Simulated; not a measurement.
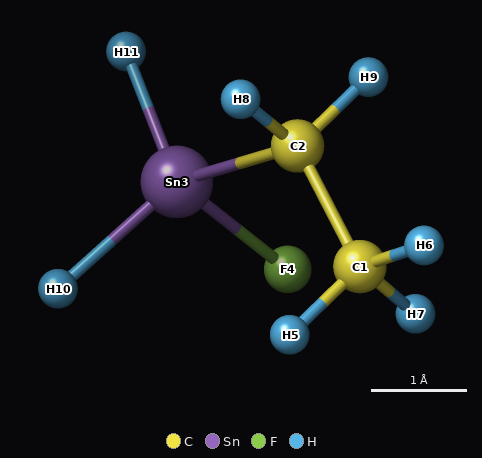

*The structure as given in the input (ball-and-stick view, seen at a tilt; atoms are numbered from 1 in the order of the input). Sticks mark near contacts.*

Bond lengths as drawn: C–C 1.52 Å, C–H 1.09 Å, C–Sn 2.14 Å, F–Sn 1.93 Å and H–Sn 1.71 Å.

# Run report: C₂H₇FSn, molecular dynamics

System: C₂H₇FSn, SMILES C[CH2][SnH2][F].
Method: RKS r2SCAN-d3bjatm/def2-SVP.

The geometry comes from this level: PBE0-D4/def2-TZVP. Figures and captions count atoms from 1; the log counts them from 0 in places.

Input file
```yaml
crystal:
  periodic: [false, false, false]
  atoms:
    - {symbol: C, position_ang: [-0.627339, 1.324518, 0.231194]}
    - {symbol: C, position_ang: [-0.284869, -0.048643, 0.792444]}
    - {symbol: Sn, position_ang: [0.869743, -1.217299, -0.573085]}
    - {symbol: F, position_ang: [-0.206745, -1.207096, -2.180697]}
    - {symbol: H, position_ang: [0.269537, 1.919495, 0.040589]}
    - {symbol: H, position_ang: [-1.250644, 1.889620, 0.930058]}
    - {symbol: H, position_ang: [-1.174557, 1.245524, -0.710483]}
    - {symbol: H, position_ang: [0.277122, 0.028141, 1.727293]}
    - {symbol: H, position_ang: [-1.187134, -0.625168, 1.009805]}
    - {symbol: H, position_ang: [2.339729, -0.494072, -1.057817]}
    - {symbol: H, position_ang: [1.040656, -2.871921, -0.188703]}
basis:
  gaussian: {orbitals: def2-SVP}
hamiltonian: {xc: {name: r2SCAN}, dispersion: d3bjatm}
md: {timestep: 1 fs, n_steps: 20, ensemble: nvt_langevin, temperature: 700, initial_velocities: maxwell_boltzmann, friction: 0.01, seed: 838}
```

Run on 4 threads of Arm Neoverse V1, 23 GiB of memory available, shared host.

Launch command:
```bash
dft run in.yaml --threads 4 --pin off --events-out ev --progress --plain --max-ram 10444MiB
```

Log
```
Functional definition: r2SCAN
  name "r2SCAN"
  cite "Furness, Kaplan, Ning, Perdew & Sun, J. Phys. Chem. Lett. 11, 8208 (2020) doi:10.1021/acs.jpclett.0c02405"
  cite "Furness, Kaplan, Ning, Perdew & Sun, J. Phys. Chem. Lett. 11, 9248 (2020) doi:10.1021/acs.jpclett.0c03077"
  parent r2scan
  parameter k0 = 0.174
  parameter k1 = 0.065
  parameter a1 = 4.9479
  exchange = r2scan_x(k0 = k0, k1 = k1, a1 = a1)
  correlation = r2scan_c
1161 factors; their error is unknown
mean field evaluation 1: about -10722.9933 eV, gradient 6.4e1 eV
mean field evaluation 2: about -10701.4483 eV, gradient 1.2e2 eV
mean field evaluation 4: about -10732.3565 eV, gradient 8.9e0 eV
mean field evaluation 8: about -10732.4824 eV, gradient 2.4e-1 eV
mean field evaluation 16: about -10732.4826 eV, gradient 1.8e-5 eV
mean field -10732.48256250 eV, -394.4114594338 hartree, gradient 1.8e-5 eV, S^2 0.000000; 0 other end points of the search recorded, 0 dependent functions left out
the calculation of the forces begins
reference -10732.48257456 eV, -394.4114598769 hartree; 25, 25 occupied and 78, 78 virtual orbitals, 1161 factors
md step     0: t =     0.00 fs  T =   636.4 K  F+E_penalty+E_count = -10732.53938911 eV  E_kin = 0.904820 eV  (27 SCF iters)
these checks for a lower state are left out or cut short: starts, cluster_reference, orbital_swaps, neighbouring_geometries, increment
1161 factors; their error is unknown
mean field -10732.37153889 eV, -394.4073793916 hartree, gradient 1.1e-5 eV, S^2 0.000000; 0 other end points of the search recorded, 0 dependent functions left out
[... from here on the field's lines of each further geometry are left out, up to the last ...]
md step     1: t =     1.00 fs  T =   567.9 K  F+E_penalty+E_count = -10732.42834444 eV  E_kin = 0.807454 eV  (29 SCF iters, 3 dispersion substeps)
md step     2: t =     2.00 fs  T =   443.9 K  F+E_penalty+E_count = -10732.26622592 eV  E_kin = 0.631224 eV  (31 SCF iters, 3 dispersion substeps)
md step     3: t =     3.00 fs  T =   377.5 K  F+E_penalty+E_count = -10732.24347158 eV  E_kin = 0.536763 eV  (31 SCF iters, 3 dispersion substeps)
md step     4: t =     4.00 fs  T =   481.9 K  F+E_penalty+E_count = -10732.32541692 eV  E_kin = 0.685251 eV  (31 SCF iters, 3 dispersion substeps)
md step     5: t =     5.00 fs  T =   461.7 K  F+E_penalty+E_count = -10732.32200238 eV  E_kin = 0.656534 eV  (31 SCF iters, 3 dispersion substeps)
md step     6: t =     6.00 fs  T =   389.6 K  F+E_penalty+E_count = -10732.19749936 eV  E_kin = 0.554014 eV  (31 SCF iters, 3 dispersion substeps)
md step     7: t =     7.00 fs  T =   308.8 K  F+E_penalty+E_count = -10732.05323986 eV  E_kin = 0.439067 eV  (31 SCF iters, 3 dispersion substeps)
md step     8: t =     8.00 fs  T =   294.2 K  F+E_penalty+E_count = -10732.01538659 eV  E_kin = 0.418303 eV  (31 SCF iters, 3 dispersion substeps)
md step     9: t =     9.00 fs  T =   360.0 K  F+E_penalty+E_count = -10732.12151025 eV  E_kin = 0.511908 eV  (31 SCF iters, 3 dispersion substeps)
md step    10: t =    10.00 fs  T =   446.6 K  F+E_penalty+E_count = -10732.25177829 eV  E_kin = 0.635032 eV  (30 SCF iters, 3 dispersion substeps)
md step    11: t =    11.00 fs  T =   465.7 K  F+E_penalty+E_count = -10732.27070902 eV  E_kin = 0.662189 eV  (31 SCF iters, 3 dispersion substeps)
md step    12: t =    12.00 fs  T =   411.4 K  F+E_penalty+E_count = -10732.15186347 eV  E_kin = 0.584916 eV  (30 SCF iters, 3 dispersion substeps)
md step    13: t =    13.00 fs  T =   331.5 K  F+E_penalty+E_count = -10732.04281710 eV  E_kin = 0.471397 eV  (31 SCF iters, 3 dispersion substeps)
md step    14: t =    14.00 fs  T =   345.9 K  F+E_penalty+E_count = -10732.09821638 eV  E_kin = 0.491808 eV  (32 SCF iters, 3 dispersion substeps)
md step    15: t =    15.00 fs  T =   431.2 K  F+E_penalty+E_count = -10732.19647150 eV  E_kin = 0.613136 eV  (31 SCF iters, 3 dispersion substeps)
md step    16: t =    16.00 fs  T =   429.5 K  F+E_penalty+E_count = -10732.16931749 eV  E_kin = 0.610752 eV  (31 SCF iters, 3 dispersion substeps)
md step    17: t =    17.00 fs  T =   359.0 K  F+E_penalty+E_count = -10732.03698023 eV  E_kin = 0.510451 eV  (29 SCF iters, 3 dispersion substeps)
md step    18: t =    18.00 fs  T =   266.8 K  F+E_penalty+E_count = -10731.91349622 eV  E_kin = 0.379359 eV  (31 SCF iters, 3 dispersion substeps)
md step    19: t =    19.00 fs  T =   243.5 K  F+E_penalty+E_count = -10731.90348542 eV  E_kin = 0.346258 eV  (32 SCF iters, 3 dispersion substeps)
the calculation of the forces begins
reference -10731.96536174 eV, -394.3924526565 hartree; 25, 25 occupied and 78, 78 virtual orbitals, 1161 factors
1161 factors; their error is unknown
mean field evaluation 192: about -10731.9653 eV, gradient 2.5e-3 eV
mean field -10731.96534956 eV, -394.3924522089 hartree, gradient 2.2e-5 eV, S^2 0.000000; 1 other end points of the search recorded, 0 dependent functions left out
the calculation of the forces begins
reference -10731.96536174 eV, -394.3924526565 hartree; 25, 25 occupied and 78, 78 virtual orbitals, 1161 factors
md step    20: t =    20.00 fs  T =   336.5 K  F+E_penalty+E_count = -10732.02168838 eV  E_kin = 0.478404 eV  (28 SCF iters, 3 dispersion substeps)
```

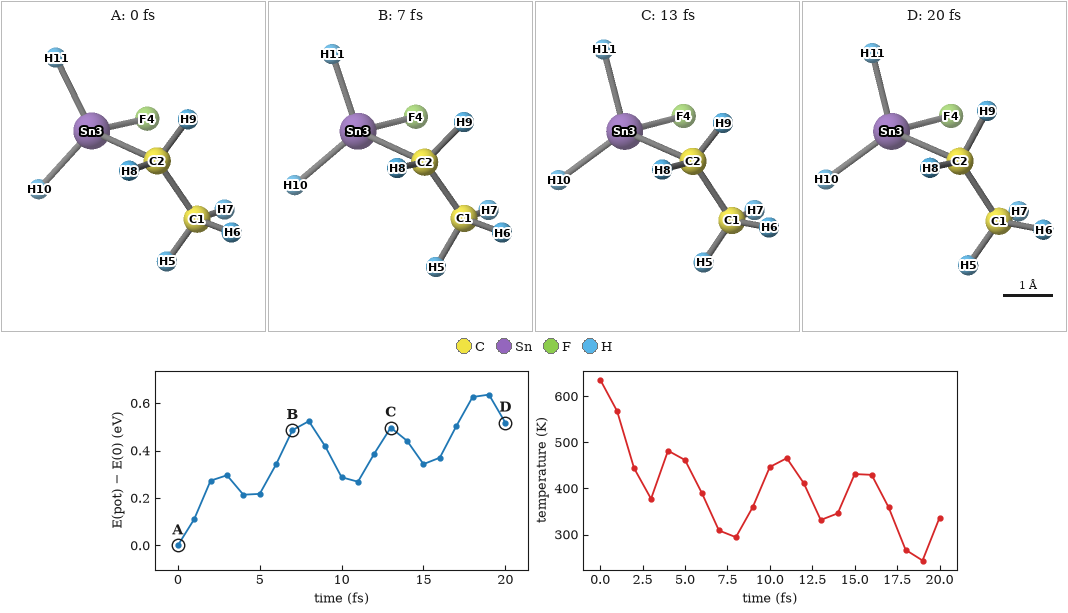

*Frames of the molecular dynamics (ball-and-stick, seen at a tilt) above the curves, on which the letters mark them.*

The trajectory kept here has 21 frames over 20 fs. The temperature starts at 636 K, ranges from 244 to 636 K and averages 370 K over the second half. The potential energy ends 0.518 eV above its first value. After an unweighted best fit of the last frame on the first, the root-mean-square displacement is 0.17 Å.

```
Total energy: -10732.02170055 eV, -394.3945230698 hartree
Atom 0 at    -0.767709     1.229109     0.319205 Å, force    -0.800665    -0.230833     1.040733 eV/Å
Atom 1 at    -0.369097    -0.165590     0.860771 Å, force    -0.763686    -1.485458    -0.857329 eV/Å
Atom 2 at     0.908126    -1.234509    -0.594616 Å, force    -1.696840    -0.021593    -0.479000 eV/Å
Atom 3 at    -0.269819    -1.281930    -2.263593 Å, force     1.144613     0.419011     1.130670 eV/Å
Atom 4 at     0.108589     1.920020     0.201259 Å, force    -0.579068    -0.346338     0.491589 eV/Å
Atom 5 at    -1.638699     1.688615     0.917184 Å, force     1.363863    -0.288418    -0.542663 eV/Å
Atom 6 at    -1.158822     1.093854    -0.679260 Å, force    -0.346302    -0.024981    -0.734632 eV/Å
Atom 7 at     0.210994    -0.161013     1.783424 Å, force     0.103913     0.183992     0.465250 eV/Å
Atom 8 at    -1.209173    -1.002363     0.997325 Å, force     1.239837     2.081511    -0.275774 eV/Å
Atom 9 at     2.503221    -0.668415    -0.753818 Å, force     0.140199     0.192843    -0.399335 eV/Å
Atom 10 at     0.819658    -2.888673    -0.288287 Å, force     0.194136    -0.479737     0.160492 eV/Å
Dipole moment:     0.296890     0.184431     0.551389 e Å
```

Trajectory as extended XYZ (Å, eV, eV/Å), 9 of the 21 frames kept, from step=0 to step=20
```
11
Properties=species:S:1:pos:R:3:forces:R:3 step=0 time_fs=0.0 energy=-10732.53939 temperature=636.4
C    -0.6273    1.3245    0.2312    0.0465  -0.1684   0.0711
C    -0.2849   -0.0486    0.7924    0.0181   0.1783  -0.1005
Sn    0.8697   -1.2173   -0.5731    0.2879  -0.1067   0.1794
F    -0.2067   -1.2071   -2.1807   -0.2822   0.0198  -0.4110
H     0.2695    1.9195    0.0406    0.2522   0.1754  -0.0607
H    -1.2506    1.8896    0.9301   -0.1774   0.1711   0.1890
H    -1.1746    1.2455   -0.7105   -0.1551  -0.0296  -0.2818
H     0.2771    0.0281    1.7273    0.1596   0.0116   0.2991
H    -1.1871   -0.6252    1.0098   -0.2739  -0.1956   0.0789
H     2.3397   -0.4941   -1.0578    0.1083   0.0614  -0.0140
H     1.0407   -2.8719   -0.1887    0.0159  -0.1172   0.0505
11
Properties=species:S:1:pos:R:3:forces:R:3 step=2 time_fs=2.0 energy=-10732.26623 temperature=443.9
C    -0.6412    1.3114    0.2506   -0.5656  -1.2678  -2.0102
C    -0.2969   -0.0528    0.7989    2.3829   1.2234  -0.0410
Sn    0.8752   -1.2144   -0.5736   -0.0767   0.5570  -0.2760
F    -0.2177   -1.2120   -2.1991    0.0966   0.1110   0.0221
H     0.2007    1.9304    0.0995    1.5527   0.8448  -0.4668
H    -1.2390    1.8601    0.9113   -1.4706   0.9536   1.4118
H    -1.2006    1.2416   -0.7380    0.5611   0.0193   0.9314
H     0.2492   -0.0058    1.7653    0.0615   0.1610  -0.2554
H    -1.1710   -0.5455    1.0272   -2.4564  -1.7807   0.4493
H     2.4022   -0.5298   -1.0048   -0.1946   0.0022   0.0113
H     0.9807   -2.8342   -0.2249    0.1090  -0.8239   0.2234
11
Properties=species:S:1:pos:R:3:forces:R:3 step=5 time_fs=5.0 energy=-10732.32200 temperature=461.7
C    -0.6640    1.2859    0.2658    0.2206   2.2129  -0.1049
C    -0.3024   -0.0532    0.8061   -0.4108  -0.7747   1.0196
Sn    0.8830   -1.2110   -0.5739   -0.3430   0.5022  -0.6354
F    -0.2345   -1.2245   -2.2192    0.5259   0.2463   0.4940
H     0.1923    2.0074    0.1707   -0.1782  -0.6615  -0.3260
H    -1.3120    1.8661    0.9646   -0.1559  -0.4588  -0.2341
H    -1.1822    1.2140   -0.7167    0.2028   0.0777   0.3517
H     0.2273   -0.0462    1.7903   -0.0115   0.2938  -0.4460
H    -1.2803   -0.5298    1.0584    0.5624  -0.5074  -0.3632
H     2.4817   -0.5718   -0.9188   -0.5546  -0.0722  -0.0136
H     0.9097   -2.8398   -0.2639    0.1424  -0.8583   0.2580
11
Properties=species:S:1:pos:R:3:forces:R:3 step=8 time_fs=8.0 energy=-10732.01539 temperature=294.2
C    -0.6891    1.2724    0.2754    0.7813   3.2948   2.7522
C    -0.3101   -0.0614    0.8168   -2.2639  -1.6719   0.8507
Sn    0.8920   -1.2101   -0.5753   -0.7686  -0.4684  -0.5118
F    -0.2445   -1.2349   -2.2339    0.8221   0.3405   0.7898
H     0.1823    2.0283    0.2225   -0.8539  -1.1226  -0.2703
H    -1.4041    1.8408    1.0192    0.8646  -1.0553  -1.3390
H    -1.1483    1.1927   -0.6728   -0.7723   0.0491  -1.4518
H     0.2067   -0.0546    1.7901    0.1387   0.2451  -0.0210
H    -1.3677   -0.5831    1.0704    2.3919   0.4046  -0.7349
H     2.5170   -0.5994   -0.8161   -0.5236  -0.0520  -0.1597
H     0.8551   -2.9012   -0.2705    0.1836   0.0362   0.0958
11
Properties=species:S:1:pos:R:3:forces:R:3 step=10 time_fs=10.0 energy=-10732.25178 temperature=446.6
C    -0.7018    1.2758    0.2875   -0.4977   1.0245   1.4775
C    -0.3246   -0.0768    0.8308   -1.1410  -0.9059  -0.0681
Sn    0.8972   -1.2110   -0.5778   -1.1022  -0.8679  -0.3474
F    -0.2491   -1.2399   -2.2431    0.9591   0.3824   0.9141
H     0.1299    1.9809    0.2472    0.4535   0.1145  -0.3067
H    -1.4268    1.7842    1.0036    0.3921  -0.4867  -0.8337
H    -1.1516    1.1746   -0.6932   -0.3287   0.1638  -0.4900
H     0.2076   -0.0615    1.7859    0.2161   0.2023   0.2606
H    -1.3152   -0.6036    1.0426    1.2301  -0.0397  -0.3615
H     2.5283   -0.6220   -0.7530   -0.4085  -0.0090  -0.2618
H     0.8251   -2.9346   -0.2745    0.2273   0.4217   0.0168
11
Properties=species:S:1:pos:R:3:forces:R:3 step=12 time_fs=12.0 energy=-10732.15186 temperature=411.4
C    -0.7147    1.2776    0.3032   -1.2186  -1.8144  -1.1259
C    -0.3435   -0.0965    0.8426    2.1833   0.9175  -0.6775
Sn    0.9009   -1.2141   -0.5811   -1.5007  -1.0362  -0.2637
F    -0.2538   -1.2466   -2.2541    1.0737   0.4020   1.0273
H     0.0980    1.9342    0.2544    1.7016   1.3044  -0.2584
H    -1.4389    1.7136    0.9609   -0.8809   0.6058   0.5017
H    -1.1678    1.1563   -0.7287    0.3234   0.3191   0.8993
H     0.2335   -0.0713    1.7869   -0.1441   0.1205  -0.0596
H    -1.2247   -0.6365    1.0016   -1.6290  -1.4464   0.3275
H     2.5265   -0.6585   -0.7116   -0.1613   0.0866  -0.3477
H     0.7988   -2.9476   -0.2701    0.2527   0.5411  -0.0231
11
Properties=species:S:1:pos:R:3:forces:R:3 step=15 time_fs=15.0 energy=-10732.19647 temperature=431.2
C    -0.7393    1.2659    0.3139    0.3534  -1.1160  -1.0359
C    -0.3606   -0.1199    0.8539    1.7979   0.3473  -0.6676
Sn    0.9049   -1.2207   -0.5866   -1.9933  -1.0341  -0.2882
F    -0.2629   -1.2582   -2.2646    1.1776   0.4164   1.1392
H     0.1425    1.9330    0.2340   -0.3731  -0.0082   0.1967
H    -1.5232    1.6609    0.9353   -0.4721   0.8139   0.5046
H    -1.1670    1.1415   -0.7171    0.2295   0.2021   0.5712
H     0.2565   -0.1047    1.7847   -0.4797   0.1053  -0.2366
H    -1.1980   -0.7835    0.9717   -0.7835  -0.4251   0.2624
H     2.5062   -0.6905   -0.6931    0.2937   0.2347  -0.4346
H     0.7859   -2.9463   -0.2732    0.2494   0.4638  -0.0112
11
Properties=species:S:1:pos:R:3:forces:R:3 step=18 time_fs=18.0 energy=-10731.91350 temperature=266.8
C    -0.7565    1.2446    0.3156   -0.3387   0.2742   1.4840
C    -0.3630   -0.1427    0.8613   -1.0392  -1.8689  -1.0768
Sn    0.9076   -1.2291   -0.5922   -1.9634  -0.5776  -0.3621
F    -0.2685   -1.2717   -2.2657    1.1848   0.4144   1.1584
H     0.1546    1.9389    0.2049   -1.3018  -0.7044   0.5129
H    -1.6367    1.6768    0.9440    1.6215  -0.1702  -0.7827
H    -1.1614    1.1169   -0.6734   -0.3449  -0.0301  -0.8865
H     0.2299   -0.1498    1.7751    0.0210   0.1865   0.5152
H    -1.2373   -0.9714    0.9814    1.6031   2.1923  -0.1733
H     2.4995   -0.6860   -0.7161    0.3499   0.2581  -0.4502
H     0.8066   -2.9177   -0.2754    0.2077   0.0259   0.0612
11
Properties=species:S:1:pos:R:3:forces:R:3 step=20 time_fs=20.0 energy=-10732.02169 temperature=336.5
C    -0.7677    1.2291    0.3192   -0.8007  -0.2308   1.0407
C    -0.3691   -0.1656    0.8608   -0.7637  -1.4855  -0.8573
Sn    0.9081   -1.2345   -0.5946   -1.6968  -0.0216  -0.4790
F    -0.2698   -1.2819   -2.2636    1.1446   0.4190   1.1307
H     0.1086    1.9200    0.2013   -0.5791  -0.3463   0.4916
H    -1.6387    1.6886    0.9172    1.3639  -0.2884  -0.5427
H    -1.1588    1.0939   -0.6793   -0.3463  -0.0250  -0.7346
H     0.2110   -0.1610    1.7834    0.1039   0.1840   0.4652
H    -1.2092   -1.0024    0.9973    1.2398   2.0815  -0.2758
H     2.5032   -0.6684   -0.7538    0.1402   0.1928  -0.3993
H     0.8197   -2.8887   -0.2883    0.1941  -0.4797   0.1605
```

Summary

| quantity | value |
| --- | --- |
| outcome | finished |
| mean temperature over the second half | 370 K |
| trajectory | 20 steps, 20 fs |
| ensemble | nvt_langevin |
| temperature in the input | 700 K |
| time step | 1 fs |
| potential energy (last step) | −10732.0217 eV |
| mean-field energy (last step) | −10731.9654 eV |
| dispersion energy (last step) | −0.0563 eV |
| SCF solution under orbital rotations (last step) | stable |
| largest force (length of the vector) (last step) | 2.438 eV/Å |
| dipole moment (last step) | 3.14 D |
| wall time | 41 s (CPU time 2.6 min) |
| peak memory | 0.44 GiB |

Remarks

So short a trajectory is not equilibrated. The logged temperature at the start can lie below the typed one, since it is counted over all degrees of freedom. The temperature stays far from the 700 K of the thermostat over the second half: the run isn't equilibrated.
